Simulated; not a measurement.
# Run report: InAs, geometry relaxation (part 1 of 2)

The run: geometry relaxation of InAs (F-43m, 2 atoms in the cell). Method and program: DFT PBEsol, scalar-relativistic, plane waves, PAW, no spin polarisation.

The structure derives from an entry of the Crystallography Open Database. It belongs to a series of runs on one base structure; here: relaxed at 30 GPa. Figures and captions count atoms from 1; the log counts them from 0 in places.

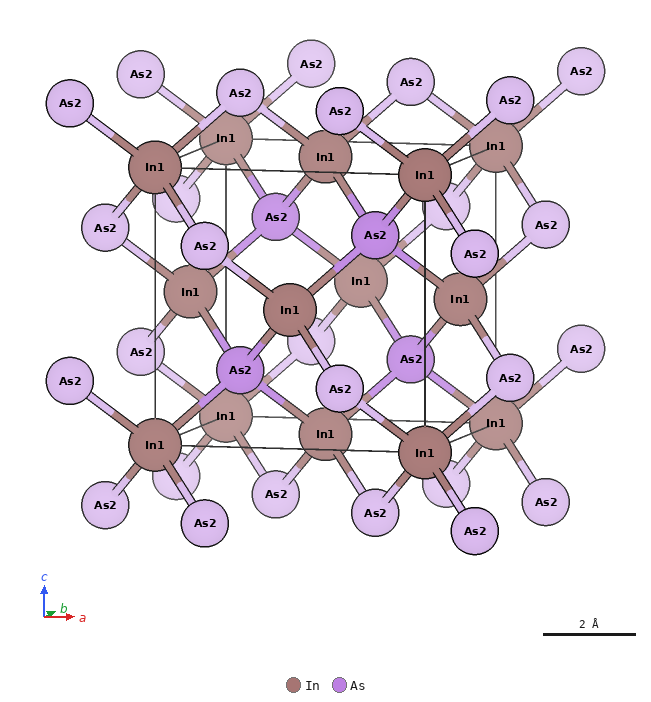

**Figure 1.** The starting structure (ball-and-stick view of the cell 4 times as large as that of the calculation, set on its symmetry axes, seen slightly off an axis; neighbours outside the cell are drawn fainter; atoms are numbered from 1 in the order of the input).

## Input
```yaml
crystal:
  lattice:
    - [0.0, 3.0437329611, 3.0437329611]
    - [3.0437329611, 0.0, 3.0437329611]
    - [3.0437329611, 3.0437329611, 0.0]
  atoms:
    - { symbol: In, position: [0.0, 0.0, 0.0] }
    - { symbol: As, position: [0.75, 0.75, 0.75] }
basis:
  ecutwfc: 420
kpoints:
  mp_grid: { grid: [12, 12, 12] }
hamiltonian:
  xc: pbesol
scf:
  occupations: { method: fermi_dirac, width: 0.15 }
output:
  forces: true
  stress: true
  eigenvalues: true
  write_density: true
  write_potential: true
  elf: true
  volumetric_format: npy
relax:
  adjacent_minimum: "off"
  f_tol: 0.001
  max_steps: 60
  cell: { stress_tol: 0.02, p_target: 30.0 }
```

Run as:
```bash
dft run input.yaml --threads 1 --pin off --max-ram 3072MiB --backend cpu --events-out ev --progress --plain --runs-dir out
```

## What the program printed
```
Engine: dft, x86_64-unknown-linux-gnu
Pseudopotentials: kind: paw
Pseudopotential: In, paw, valence charge 13, recommended cutoff 420 eV (normal), In.paw
Pseudopotential: As, paw, valence charge 15, recommended cutoff 420 eV (normal), As.paw
Functional definition: PBEsol
  exchange = pbesol_x
  correlation = pbesol_c
Crystal: 2 atoms, lattice volume = 56.396 Å³
Basis set: ecut = 420 eV, 1067 PW (Γ), exchange–correlation on 60×60×60 points (8 copies of the dense FFT grid, shifted against one another)
Bands: 18, of which v1, the nominal top of the filled ones, is band 14 counted from 1 (13 counted from 0)
Symmetry: 24 space group operations
Space group: F-43m (ITA 216), of the structure as read, at distance tolerance 3.8e-5 Å
k-points: 72 of 1728 (time reversal used)
Non-local potential: In, projectors of the file, l = 0: 2, l = 1: 2, l = 2: 2, l = 3: 2
Non-local potential: As, projectors of the file, l = 0: 2, l = 1: 2, l = 2: 3, l = 3: 1
PAW form: soft (Blöchl's): semilocal exchange-correlation on the pseudo side does not see the compensation charge
PAW frozen core: In, regenerated for the run's functional, and the local potential with it (the file was generated under x = pbe(κ = 0.804, μ = 0.2195149727645171), c = pbe(β = 0.06672455060314922))
PAW frozen core: As, regenerated for the run's functional, and the local potential with it (the file was generated under x = pbe(κ = 0.804, μ = 0.2195149727645171), c = pbe(β = 0.06672455060314922))
PAW one-centre angular grid: In, 590 points (default); XC on 64 Gauss nodes
PAW one-centre angular grid: As, 590 points (default); XC on 64 Gauss nodes
Initial density: superposition of atomic densities (neutral atoms: chi_scale 0, normalization atom), corrected by the library's trained network
Initial wavefunctions: pseudopotential atomic-orbital guess
Functional: x = pbesol(κ = 0.804, μ = 0.12345679012345678), c = pbesol(β = 0.046)
SCF iter   1: F=—  HF=-10338.837351 eV  |F-HF|=—  |Δ(HF+E_count)|=         —  Δρ=4.49e-3  dr2=1.99e-2  ethr=1.77e-3  ⟨swp⟩=5.2  Hψ=6139  notcnv=0
preconditioner: auto → none  [insulator: Δε(μ)=0.691 eV  Ē_g=14.539 eV  σ=0.150 eV  W_gap=0.82  n_scr=14 (ndim 8)  ℏωp=21.0 eV  f_vac=0.112  D(μ)=0.04/eV (n_scr^D=0)  ε∞_Penn≈3.1]
SCF iter   2: F=—  HF=-10338.829834 eV  |F-HF|=—  |Δ(HF+E_count)|=   7.52e-3  Δρ=1.51e-3  dr2=1.13e-3  ethr=7.11e-5  ⟨swp⟩=2.0  Hψ=2129  notcnv=0
SCF iter   3: F=—  HF=-10338.829646 eV  |F-HF|=—  |Δ(HF+E_count)|=   1.88e-4  Δρ=4.98e-4  dr2=1.54e-4  ethr=4.02e-6  ⟨swp⟩=2.0  Hψ=2305  notcnv=0
SCF iter   4: F=—  HF=-10338.829678 eV  |F-HF|=—  |Δ(HF+E_count)|=   3.15e-5  Δρ=2.10e-4  dr2=1.60e-5  ethr=5.51e-7  ⟨swp⟩=2.0  Hψ=1563  notcnv=0
SCF iter   5: F=—  HF=-10338.829690 eV  |F-HF|=—  |Δ(HF+E_count)|=   1.24e-5  Δρ=1.88e-5  dr2=1.32e-7  ethr=5.70e-8  ⟨swp⟩=2.0  Hψ=1587  notcnv=0
SCF iter   6: F=-10338.829690 eV  HF=-10338.829690 eV  |F-HF|=3.24e-8  |Δ(HF+E_count)|=   4.30e-8  Δρ=7.64e-6  dr2=2.14e-8  ethr=3.57e-10  ⟨swp⟩=9.4  Hψ=9604  notcnv=0
SCF 1 converged in 6 iterations: F = -10338.829690 eV  dr2 = 2.14e-8
  greatest PAW one-centre occupation: 0.999 electrons in one spin orbital (limit 2), on the As atom at site 1 (counted from 0), in its partial waves of l = 2
relax step   1: F+E_penalty+E_count = -10338.82969003 eV  Δ(F+E_penalty+E_count) = +0.000e0 eV  max|allowed force component| = 1.122e-16 eV/Å  Δτ_max = 0.0000 Å  P = +0.004 GPa  Ω = 56.396 Å³  (6 SCF iters, dr2 threshold 1.00e-7 eV, accepted)
Crystal: 2 atoms, lattice volume = 48.544 Å³
Basis set: ecut = 420 eV, 941 PW (Γ), exchange–correlation on 60×60×60 points (8 copies of the dense FFT grid, shifted against one another)
Initial density: handed on by an earlier stage of this run
Initial wavefunctions: those handed on with the density
iter 1 solved again at ethr=6.81e-5 eV; its pass at ethr=3.10e-3 eV (dr2=1.91e-2 eV) is discarded
SCF iter   1: F=—  HF=-10338.582343 eV  |F-HF|=—  |Δ(HF+E_count)|=         —  Δρ=5.33e-3  dr2=1.91e-2  ethr=6.81e-5  ⟨swp⟩=1.0  Hψ=7614  notcnv=0
preconditioner: auto → none  [insulator: Δε(μ)=0.817 eV  Ē_g=15.257 eV  σ=0.150 eV  W_gap=0.64  n_scr=14 (ndim 8)  ℏωp=22.6 eV  f_vac=0.027  D(μ)=0.01/eV (n_scr^D=0)  ε∞_Penn≈3.2]
SCF iter   2: F=—  HF=-10338.578587 eV  |F-HF|=—  |Δ(HF+E_count)|=   3.76e-3  Δρ=2.26e-3  dr2=2.01e-3  ethr=6.81e-5  ⟨swp⟩=2.0  Hψ=1564  notcnv=0
SCF iter   3: F=—  HF=-10338.578706 eV  |F-HF|=—  |Δ(HF+E_count)|=   1.19e-4  Δρ=7.71e-4  dr2=2.84e-4  ethr=7.17e-6  ⟨swp⟩=2.9  Hψ=2299  notcnv=0
SCF iter   4: F=—  HF=-10338.578741 eV  |F-HF|=—  |Δ(HF+E_count)|=   3.43e-5  Δρ=1.70e-4  dr2=8.40e-6  ethr=1.02e-6  ⟨swp⟩=3.0  Hψ=2375  notcnv=0
SCF iter   5: F=—  HF=-10338.578748 eV  |F-HF|=—  |Δ(HF+E_count)|=   7.27e-6  Δρ=3.24e-5  dr2=2.95e-7  ethr=3.00e-8  ⟨swp⟩=3.0  Hψ=2044  notcnv=0
SCF iter   6: F=-10338.578748 eV  HF=-10338.578748 eV  |F-HF|=2.62e-8  |Δ(HF+E_count)|=   2.90e-7  Δρ=9.27e-6  dr2=3.57e-8  ethr=7.14e-10  ⟨swp⟩=9.8  Hψ=9465  notcnv=0
SCF 2 converged in 6 iterations: F = -10338.578748 eV  dr2 = 3.57e-8
  Residual-converged pass: ⟨swp⟩=1.0  Hψ=1585  notcnv=0  max |occ|·‖R‖ = 7.0e-9 eV (tolerance 1.0e-8 eV)  dr2=3.57e-8  dr2_onsite=9.84e-9  max |Δocc| = 7.9e-10
relax step   2: F+E_penalty+E_count = -10338.57874819 eV  Δ(F+E_penalty+E_count) = +2.509e-1 eV  max|allowed force component| = 9.425e-17 eV/Å  Δτ_max = 0.0000 Å  P = +11.877 GPa  Ω = 48.544 Å³  energy of the carried Pulay correction = +1.573e-3 eV  (6 SCF iters, dr2 threshold 2.00e-7 eV, accepted)
Crystal: 2 atoms, lattice volume = 41.456 Å³
Basis set: ecut = 420 eV, 869 PW (Γ), exchange–correlation on 60×60×60 points (8 copies of the dense FFT grid, shifted against one another)
iter 1 solved again at ethr=9.13e-5 eV; its pass at ethr=3.10e-3 eV (dr2=2.56e-2 eV) is discarded
SCF iter   1: F=—  HF=-10337.611414 eV  |F-HF|=—  |Δ(HF+E_count)|=         —  Δρ=6.93e-3  dr2=2.59e-2  ethr=9.13e-5  ⟨swp⟩=1.0  Hψ=7764  notcnv=0
preconditioner: auto → none  [insulator: Δε(μ)=0.908 eV  Ē_g=16.106 eV  σ=0.150 eV  W_gap=0.91  n_scr=14 (ndim 8)  ℏωp=24.5 eV  f_vac=0.004  D(μ)=0.01/eV (n_scr^D=0)  ε∞_Penn≈3.3]
SCF iter   2: F=—  HF=-10337.605315 eV  |F-HF|=—  |Δ(HF+E_count)|=   6.10e-3  Δρ=2.80e-3  dr2=2.38e-3  ethr=9.13e-5  ⟨swp⟩=2.1  Hψ=1628  notcnv=0
SCF iter   3: F=—  HF=-10337.605433 eV  |F-HF|=—  |Δ(HF+E_count)|=   1.18e-4  Δρ=1.00e-3  dr2=3.43e-4  ethr=8.48e-6  ⟨swp⟩=3.0  Hψ=2305  notcnv=0
SCF iter   4: F=—  HF=-10337.605508 eV  |F-HF|=—  |Δ(HF+E_count)|=   7.46e-5  Δρ=1.85e-4  dr2=8.14e-6  ethr=1.23e-6  ⟨swp⟩=3.0  Hψ=2378  notcnv=0
SCF iter   5: F=—  HF=-10337.605511 eV  |F-HF|=—  |Δ(HF+E_count)|=   3.66e-6  Δρ=3.14e-5  dr2=2.03e-7  ethr=2.91e-8  ⟨swp⟩=2.8  Hψ=2104  notcnv=0
SCF iter   6: F=-10337.605512 eV  HF=-10337.605512 eV  |F-HF|=4.69e-8  |Δ(HF+E_count)|=   2.11e-7  Δρ=1.08e-5  dr2=4.16e-8  ethr=7.14e-10  ⟨swp⟩=9.9  Hψ=9079  notcnv=0
SCF 3 converged in 6 iterations: F = -10337.605512 eV  dr2 = 4.16e-8
relax step   3: F+E_penalty+E_count = -10337.60551156 eV  Δ(F+E_penalty+E_count) = +9.732e-1 eV  max|allowed force component| = 6.997e-17 eV/Å  Δτ_max = 0.0000 Å  P = +35.098 GPa  Ω = 41.456 Å³  energy of the carried Pulay correction = +3.211e-3 eV  (6 SCF iters, dr2 threshold 2.00e-7 eV, accepted)
Crystal: 2 atoms, lattice volume = 42.817 Å³
iter 1 solved again at ethr=4.83e-6 eV; its pass at ethr=3.10e-3 eV (dr2=1.35e-3 eV) is discarded
SCF iter   1: F=—  HF=-10337.877693 eV  |F-HF|=—  |Δ(HF+E_count)|=         —  Δρ=1.56e-3  dr2=1.38e-3  ethr=4.83e-6  ⟨swp⟩=2.0  Hψ=7822  notcnv=0
preconditioner: auto → none  [insulator: Δε(μ)=0.901 eV  Ē_g=15.959 eV  σ=0.150 eV  W_gap=0.90  n_scr=14 (ndim 8)  ℏωp=24.1 eV  f_vac=0.031  D(μ)=0.01/eV (n_scr^D=0)  ε∞_Penn≈3.3]
SCF iter   2: F=—  HF=-10337.877402 eV  |F-HF|=—  |Δ(HF+E_count)|=   2.91e-4  Δρ=6.30e-4  dr2=1.27e-4  ethr=4.83e-6  ⟨swp⟩=2.2  Hψ=1694  notcnv=0
SCF iter   3: F=—  HF=-10337.877414 eV  |F-HF|=—  |Δ(HF+E_count)|=   1.17e-5  Δρ=2.48e-4  dr2=2.18e-5  ethr=4.54e-7  ⟨swp⟩=3.0  Hψ=2462  notcnv=0
SCF iter   4: F=—  HF=-10337.877421 eV  |F-HF|=—  |Δ(HF+E_count)|=   7.10e-6  Δρ=3.54e-5  dr2=3.36e-7  ethr=7.79e-8  ⟨swp⟩=2.1  Hψ=1660  notcnv=0
SCF iter   5: F=-10337.877421 eV  HF=-10337.877421 eV  |F-HF|=6.94e-9  |Δ(HF+E_count)|=   3.61e-7  Δρ=7.63e-6  dr2=1.38e-8  ethr=7.14e-10  ⟨swp⟩=9.7  Hψ=9350  notcnv=0
SCF 4 converged in 5 iterations: F = -10337.877421 eV  dr2 = 1.38e-8
relax step   4: F+E_penalty+E_count = -10337.87742120 eV  Δ(F+E_penalty+E_count) = -2.719e-1 eV  max|allowed force component| = 4.915e-17 eV/Å  Δτ_max = 0.0000 Å  P = +29.175 GPa  Ω = 42.817 Å³  energy of the carried Pulay correction = +2.878e-3 eV  (5 SCF iters, dr2 threshold 2.00e-7 eV, accepted)
Crystal: 2 atoms, lattice volume = 42.622 Å³
iter 1 solved again at ethr=9.93e-8 eV; its pass at ethr=3.10e-3 eV (dr2=2.78e-5 eV) is discarded
SCF iter   1: F=—  HF=-10337.841501 eV  |F-HF|=—  |Δ(HF+E_count)|=         —  Δρ=2.18e-4  dr2=2.65e-5  ethr=9.93e-8  ⟨swp⟩=3.0  Hψ=7591  notcnv=0
preconditioner: auto → none  [insulator: Δε(μ)=0.906 eV  Ē_g=15.973 eV  σ=0.150 eV  W_gap=0.91  n_scr=14 (ndim 8)  ℏωp=24.1 eV  f_vac=0.025  D(μ)=0.01/eV (n_scr^D=0)  ε∞_Penn≈3.3]
SCF iter   2: F=—  HF=-10337.841495 eV  |F-HF|=—  |Δ(HF+E_count)|=   6.11e-6  Δρ=8.72e-5  dr2=2.41e-6  ethr=9.48e-8  ⟨swp⟩=2.9  Hψ=2252  notcnv=0
SCF iter   3: F=—  HF=-10337.841495 eV  |F-HF|=—  |Δ(HF+E_count)|=   4.33e-8  Δρ=3.45e-5  dr2=4.21e-7  ethr=8.61e-9  ⟨swp⟩=3.0  Hψ=2313  notcnv=0
SCF iter   4: F=-10337.841495 eV  HF=-10337.841495 eV  |F-HF|=5.59e-9  |Δ(HF+E_count)|=   9.34e-8  Δρ=5.42e-6  dr2=7.85e-9  ethr=7.14e-10  ⟨swp⟩=9.2  Hψ=9010  notcnv=0
SCF 5 converged in 4 iterations: F = -10337.841495 eV  dr2 = 7.85e-9
relax step   5: F+E_penalty+E_count = -10337.84149500 eV  Δ(F+E_penalty+E_count) = +3.593e-2 eV  max|allowed force component| = 6.072e-17 eV/Å  Δτ_max = 0.0000 Å  P = +29.971 GPa  Ω = 42.622 Å³  energy of the carried Pulay correction = +2.925e-3 eV  (4 SCF iters, dr2 threshold 2.00e-7 eV, accepted)
Crystal: 2 atoms, lattice volume = 42.615 Å³
iter 1 solved again at ethr=2.01e-10 eV; its pass at ethr=3.10e-3 eV (dr2=5.63e-8 eV) is discarded
SCF iter   1: F=—  HF=-10337.840155 eV  |F-HF|=—  |Δ(HF+E_count)|=         —  Δρ=1.10e-5  dr2=5.15e-8  ethr=2.01e-10  ⟨swp⟩=3.4  Hψ=7870  notcnv=0
preconditioner: auto → none  [insulator: Δε(μ)=0.904 eV  Ē_g=15.975 eV  σ=0.150 eV  W_gap=0.91  n_scr=14 (ndim 8)  ℏωp=24.1 eV  f_vac=0.025  D(μ)=0.01/eV (n_scr^D=0)  ε∞_Penn≈3.3]
SCF iter   2: F=—  HF=-10337.840155 eV  |F-HF|=—  |Δ(HF+E_count)|=   1.58e-8  Δρ=5.45e-6  dr2=9.15e-9  ethr=1.84e-10  ⟨swp⟩=2.0  Hψ=1540  notcnv=0
SCF iter   3: F=-10337.840155 eV  HF=-10337.840155 eV  |F-HF|=7.00e-10  |Δ(HF+E_count)|=   5.96e-9  Δρ=1.42e-6  dr2=1.10e-9  ethr=7.73e-12  ⟨swp⟩=7.0  Hψ=6629  notcnv=0
SCF 6 converged in 3 iterations: F = -10337.840155 eV  dr2 = 1.10e-9
relax step   6: F+E_penalty+E_count = -10337.84015508 eV  Δ(F+E_penalty+E_count) = +1.340e-3 eV  max|allowed force component| = 5.725e-17 eV/Å  Δτ_max = 0.0000 Å  P = +30.000 GPa  Ω = 42.615 Å³  energy of the carried Pulay correction = +2.927e-3 eV  (3 SCF iters, dr2 threshold 2.16e-9 eV, accepted)
Basis set: ecut = 420 eV, 869 PW (Γ), exchange–correlation on 54×54×54 points (8 copies of the dense FFT grid, shifted against one another)
Initial wavefunctions: pseudopotential atomic-orbital guess (no wavefunctions were taken with the density)
iter 1 solved again at ethr=4.04e-8 eV; its pass at ethr=3.10e-3 eV (dr2=1.13e-5 eV) is discarded
SCF iter   1: F=—  HF=-10337.838028 eV  |F-HF|=—  |Δ(HF+E_count)|=         —  Δρ=2.55e-4  dr2=4.58e-6  ethr=4.04e-8  ⟨swp⟩=2.3  Hψ=9669  notcnv=0
preconditioner: auto → none  [insulator: Δε(μ)=0.903 eV  Ē_g=15.975 eV  σ=0.150 eV  W_gap=0.91  n_scr=14 (ndim 8)  ℏωp=24.1 eV  f_vac=0.024  D(μ)=0.01/eV (n_scr^D=0)  ε∞_Penn≈3.3]
SCF iter   2: F=—  HF=-10337.838027 eV  |F-HF|=—  |Δ(HF+E_count)|=   9.00e-7  Δρ=1.22e-4  dr2=1.26e-6  ethr=1.63e-8  ⟨swp⟩=2.0  Hψ=2059  notcnv=0
SCF iter   3: F=—  HF=-10337.838028 eV  |F-HF|=—  |Δ(HF+E_count)|=   1.32e-6  Δρ=3.09e-5  dr2=6.92e-8  ethr=4.51e-9  ⟨swp⟩=2.0  Hψ=1499  notcnv=0
SCF iter   4: F=—  HF=-10337.838028 eV  |F-HF|=—  |Δ(HF+E_count)|=   4.45e-8  Δρ=3.13e-6  dr2=1.47e-9  ethr=2.47e-10  ⟨swp⟩=2.0  Hψ=2275  notcnv=0
SCF iter   5: F=—  HF=-10337.838028 eV  |F-HF|=—  |Δ(HF+E_count)|=  7.17e-10  Δρ=7.57e-7  dr2=2.03e-10  ethr=5.25e-12  ⟨swp⟩=2.0  Hψ=2315  notcnv=0
SCF iter   6: F=—  HF=-10337.838028 eV  |F-HF|=—  |Δ(HF+E_count)|=  7.09e-11  Δρ=1.77e-7  dr2=6.37e-12  ethr=1.00e-12  ⟨swp⟩=2.7  Hψ=2308  notcnv=0
SCF iter   7: F=-10337.838028 eV  HF=-10337.838028 eV  |F-HF|=0.00e0  |Δ(HF+E_count)|=  1.82e-12  Δρ=4.28e-8  dr2=2.47e-13  ethr=1.00e-12  ⟨swp⟩=5.0  Hψ=4925  notcnv=0
SCF 7 converged in 7 iterations: F = -10337.838028 eV  dr2 = 2.47e-13
relax step   7: F+E_penalty+E_count = -10337.83802846 eV  Δ(F+E_penalty+E_count) = +2.127e-3 eV  max|allowed force component| = 4.452e-17 eV/Å  Δτ_max = 0.0000 Å  P = +29.980 GPa  Ω = 42.615 Å³  stress off target by 2.02e-2 GPa  SCF on the basis re-selected at this cell (its energy is not comparable with the rows above)  (7 SCF iters)
basis re-selected at this cell: Δ(F+E_penalty+E_count) = +2.127e-3 eV, ΔP = -0.020 GPa vs the last step (what re-selecting the basis moved, of the pressure what is left beyond the Pulay correction that the steps carried, after the strain that the cell walked since its last selection, with what the two solves' SCF thresholds leave and, on support functions, any second-order correction that the steps lacked; it is no measure of the basis error at this ecutwfc). The dense FFT grid was sized anew with the basis: this SCF ran on 27×27×27 points, the steps before it on 30×30×30, so part of this shift can come from that change (see relax.cell in the input reference). This SCF's stress stands 2.02e-2 GPa from its target on what of the cell is left free (relax.cell.stress_tol is 2.00e-2 GPa) and its largest allowed force component is 4.45e-17 eV/Å (relax.f_tol is 1.00e-3 eV/Å): not within both, so this SCF does not close the relaxation
Crystal: 2 atoms, lattice volume = 42.610 Å³
iter 1 solved again at ethr=6.39e-11 eV; its pass at ethr=3.10e-3 eV (dr2=1.79e-8 eV) is discarded
```

Time and hardware: the PBEsol cell relaxation behind this (2 atoms in its input) took 81 s on one thread of Intel Xeon Platinum 8488C (Sapphire Rapids), with a peak memory of 0.48 GiB. The host was shared with other jobs. The program was a development build.
